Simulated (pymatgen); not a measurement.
# Indexing a cubic powder pattern

A cubic substance gives the powder pattern below with X-rays of 0.8266 Å. The first eight lines stand at 2θ = 9.80°, 11.32°, 16.04°, 18.83°, 19.67°, 22.76°, 25.48° and 27.96°. What is the lattice, and how long is the edge of its cell?

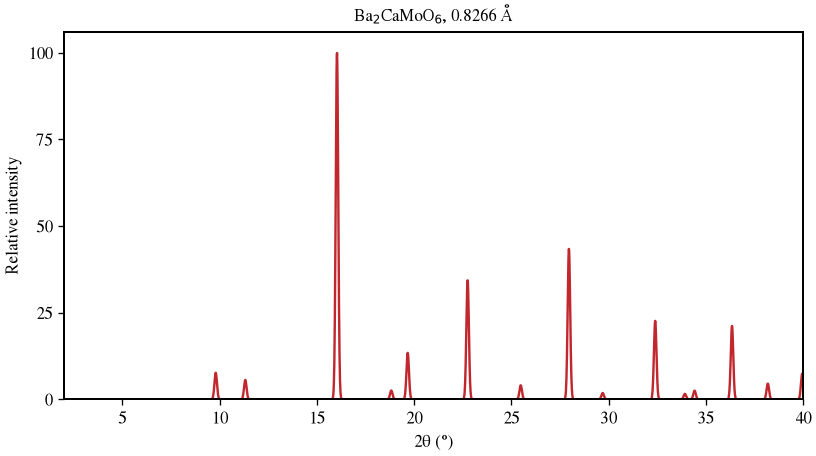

**Answer.**

For a cubic cell sin² θ = λ²(h² + k² + l²)/(4a²), so the values of sin² θ stand to each other as sums of three squares. Divided by the first they become whole only when multiplied by 3:

| 2θ (°) | sin² θ | ratio to the first | × 3 | hkl | a (Å) |
| --- | --- | --- | --- | --- | --- |
| 9.80 | 0.00730 | 1.000 | 3 | 111 | 8.381 |
| 11.32 | 0.00973 | 1.333 | 4 | 200 | 8.381 |
| 16.04 | 0.01947 | 2.668 | 8 | 220 | 8.379 |
| 18.83 | 0.02676 | 3.668 | 11 | 311 | 8.380 |
| 19.67 | 0.02918 | 3.999 | 12 | 222 | 8.382 |
| 22.76 | 0.03893 | 5.336 | 16 | 400 | 8.378 |
| 25.48 | 0.04863 | 6.666 | 20 | 420 | 8.381 |
| 27.96 | 0.05836 | 7.999 | 24 | 422 | 8.381 |

The sums 3, 4, 8, 11, 12, 16, 20, 24 belong to indices that are all even or all odd ((111), (200), (220), (311), (222), (400), (420), (422)), which marks a face-centred lattice. Each line then gives a = λ√(h² + k² + l²)/(2 sin θ); the mean is 8.380 Å. The lines were computed for Ba₂CaMoO₆ (space group Fm3̄m) with a = 8.380 Å. Lines under 1 % of the strongest are left out.

The run (pymatgen, X-ray powder pattern, Ba2CaMoO6) took 1.5 s on 1 thread of Arm Neoverse V2, shared host.
